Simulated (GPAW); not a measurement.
GaSb

Input file:

```
from ase.dft.bandgap import bandgap
from ase.io import read, write
from ase.units import Bohr, GPa
from gpaw import GPAW, PW, setup_paths
from gpaw.elf import elf_from_dft_calculation

setup_paths.insert(0, '.')

atoms = read('POSCAR')

calc = GPAW(mode=PW(600),
            xc='PBEsol',
            kpts={'size': (10, 10, 10), 'gamma': True},
            occupations={'name': 'methfessel-paxton', 'order': 0, 'width': 0.1},
            nbands=18,
            convergence={'density': 1e-05, 'energy': 1e-05},
            maxiter=150,
            txt='gpaw.txt')
atoms.calc = calc
energy = atoms.get_potential_energy()
forces = atoms.get_forces()
stress = atoms.get_stress()
calc.write('gs.gpw')
write('result.traj', atoms)
print(f'Energy: {energy:.6f} eV')
print('Forces (eV/A):')
print(forces.round(4))
print('Stress (GPa):', (stress / GPa).round(3))
print('Fermi level:', round(calc.get_fermi_level(), 4), 'eV')
print(f'Gap: {bandgap(calc)[0]:.4f} eV, direct: {bandgap(calc, direct=True)[0]:.4f} eV')

# fields on the real-space grid
write('density.cube', atoms, data=calc.get_pseudo_density() * Bohr**3)
write('potential.cube', atoms, data=calc.get_electrostatic_potential())
write('elf.cube', atoms, data=elf_from_dft_calculation(calc).data)
```

Launched as:

```sh
gpaw-setup -f PBEsol Ga Sb
OMP_NUM_THREADS=1 python run.py
```

Below, planes, directions and counts refer to the conventional cell (a = 5.51 Å, b = 5.51 Å, c = 3.18 Å, α = 90.00°, β = 90.00°, γ = 90.00°).

Space group I-4m2; a structure from a database of computed crystals, not necessarily the ambient phase; computed pressure about −3 GPa in this cell.

These are results of Kohn-Sham DFT of a periodic cell, PBEsol, PAW data sets made by gpaw-setup for the functional in GPAW 26.7.0, not measurements.

Q: Predict the valence pseudo-density and electron localisation function between the atoms.

A: Ga–Sb (2.87 Å): ρ at the midpoint is about 0.28 e/Å³; the ELF reaches about 0.60 near the midpoint.
Sb–Sb (3.18 Å): the density is about 0.21 e/Å³ at the midpoint; the ELF is about 0.45 at the midpoint.

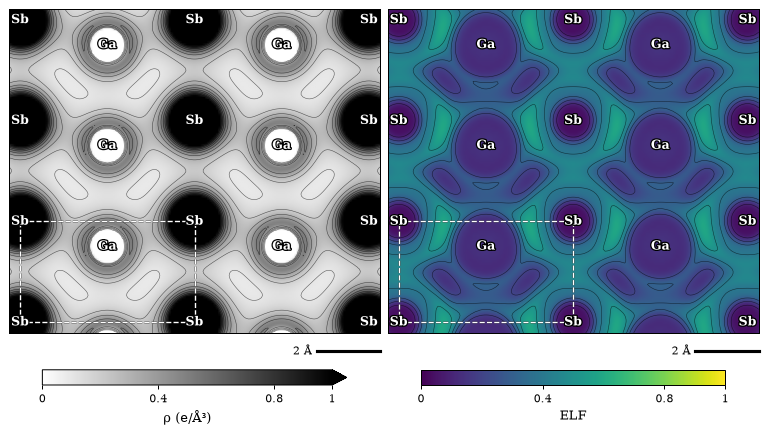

Computed valence pseudo-density and electron localisation function on the (100) plane of the conventional cell, in this order. 

In a PAW calculation such maps are meaningful between the atoms, not at the nuclei.

The PBEsol single point behind this (2 atoms in its input) needed 44 s of wall time on one thread of Arm Neoverse V2. The host was shared with other jobs.
